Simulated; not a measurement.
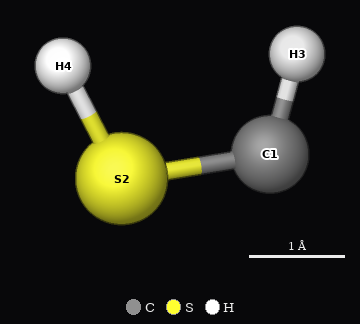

*The input geometry (ball-and-stick view, seen at a tilt; atoms are numbered from 1 in the order of the input).*

Bond lengths as drawn: C–H 1.10 Å, C–S 1.62 Å and H–S 1.38 Å.

# Single-point calculation, with input and output: CH$_{2}$S

- system: CH$_{2}$S
- method: RHF-CCSD(T), frozen core/def2-TZVPP

The geometry comes from this level: PBE0-D4/def2-TZVP.

**Input**
```yaml
crystal:
  periodic: [false, false, false]
  atoms:
    - {symbol: C, position_ang: [-0.029765, -0.131055, -0.021441]}
    - {symbol: S, position_ang: [1.501573, 0.399074, -0.019987]}
    - {symbol: H, position_ang: [-0.569594, 0.143203, 0.893819]}
    - {symbol: H, position_ang: [1.773961, 1.081808, 1.149027]}
basis:
  gaussian: {orbitals: def2-TZVPP}
correlation: {method: ccsd_t}
```

Launch command:
```bash
dft run in.yaml --threads 2 --pin off --events-out ev --progress --plain --max-ram 4352MiB
```

**The program's output**
```
Functional definition: HF
  name "HF"
  cite "Fock, Z. Phys. 61, 126 (1930) doi:10.1007/BF01340294"
  parent pbe
  exchange = exact_x
  correlation = 0
584 factors; integrals over basis functions are off by at most 9.8e-4 eV
mean field evaluation 1: about -11875.9802 eV, gradient 1.8e1 eV
mean field evaluation 2: about -11875.9847 eV, gradient 1.8e1 eV
mean field evaluation 4: about -11877.2309 eV, gradient 2.8e0 eV
mean field evaluation 8: about -11877.2965 eV, gradient 1.4e-1 eV
mean field evaluation 16: about -11876.9257 eV, gradient 1.0e1 eV
mean field -11877.29673176 eV, -436.4826041711 hartree, gradient 1.5e-6 eV, S^2 0.000000; 0 other end points of the search recorded, 0 dependent functions left out; unrestricted orbitals would lower it
6 core orbitals not correlated: weight in the atoms' cores, before any rotation towards them, 1.000 or more for the frozen orbitals, at most 0.000 for the correlated occupied ones
reference -11877.29673176 eV, -436.4826041711 hartree; 6, 6 occupied and 89, 89 virtual orbitals, 584 factors
second order -8.78232047 eV of doubles, -0.00000000 eV of singles
cycle   1  -9.25910406 eV  change   -4.8e-1 eV  update   9.0e-2
cycle   2  -9.56759039 eV  change   -3.1e-1 eV  update   3.1e-2
cycle   3  -9.65593314 eV  change   -8.8e-2 eV  update   2.1e-2
cycle   4  -9.65102765 eV  change    4.9e-3 eV  update   8.3e-3
cycle   5  -9.65031834 eV  change    7.1e-4 eV  update   3.1e-3
cycle   6  -9.65060932 eV  change   -2.9e-4 eV  update   1.1e-3
cycle   7  -9.65056762 eV  change    4.2e-5 eV  update   3.2e-4
cycle   8  -9.65064570 eV  change   -7.8e-5 eV  update   1.5e-4
cycle   9  -9.65061284 eV  change    3.3e-5 eV  update   5.0e-5
cycle  10  -9.65059593 eV  change    1.7e-5 eV  update   1.9e-5
cycle  11  -9.65060653 eV  change   -1.1e-5 eV  update   6.6e-6
```

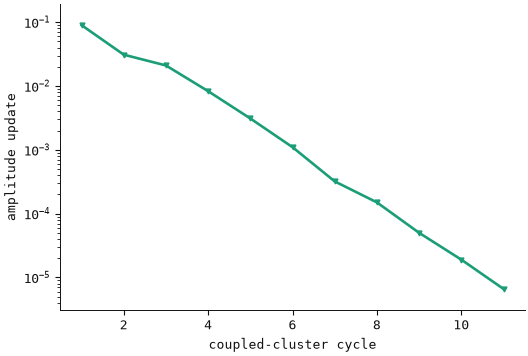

*Convergence of the coupled-cluster equations: amplitude update against the coupled-cluster cycle.*

The residual falls at every step.

```
perturbative correction -0.48620210 eV, -0.0178675976 hartree
Total energy: -11887.43354039 eV, -436.8551250174 hartree
```

**Results in brief**

| quantity | value |
| --- | --- |
| outcome | converged |
| total energy | −11887.4335 eV |
| mean-field energy | −11877.2967 eV |
| CCSD correlation | −9.6506 eV |
| (T) correction | −0.4862 eV |
| T1 diagnostic | 0.025 |
| SCF solution under orbital rotations | stable within restricted orbitals |
| hardware | 2 threads of Arm Neoverse V2, 23 GiB of memory available, shared host |
| wall time | 1.5 s (CPU time 2.8 s) |
| peak memory | 0.3 GiB |
